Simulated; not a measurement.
# Relaxation around Na on the Si site in SiO₂

Na on the Si site in SiO₂, a crystal with space group P3₁21: charge state −2, in a supercell of 72 atoms whose total spin moment was set to 1 μB. The atoms were relaxed with r²SCAN.

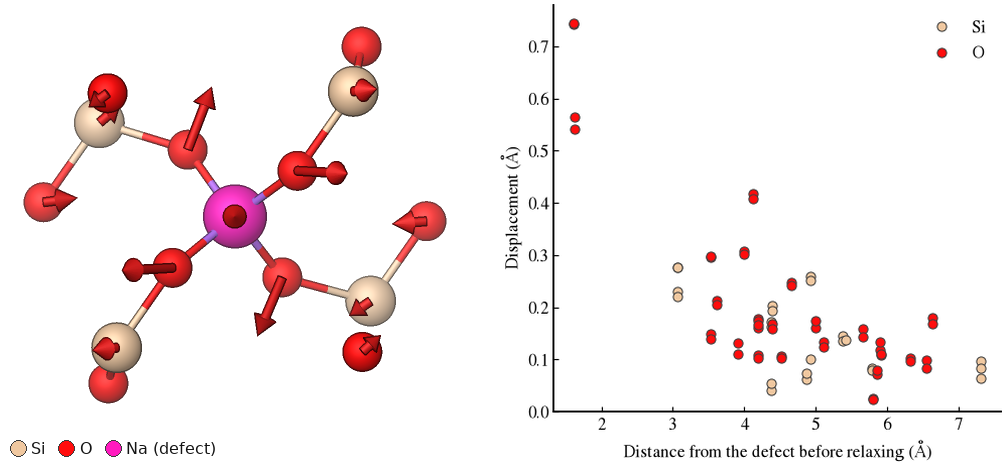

Left: the surroundings of the defect before relaxing, with arrows 2 times as long as the displacements. Right: how far each other atom moves.

The nearest neighbours of the Na atom are four O. Their distance from it grows from 1.61 to 2.10 Å on average. Na itself leaves the site's centre by 0.29 Å. The largest displacement of another atom is 0.74 Å; beyond 4.9 Å, half the shortest distance between a defect and its periodic image, no atom moves by more than 0.26 Å.

Cost of the run (relaxation of atoms, r2SCAN, spin-polarised, NaSi23O48, 72 atoms, charge -2, k-mesh 1×1×1, cutoff 500 eV): 10 min of wall time on 4 threads of Arm Neoverse V2, shared host.
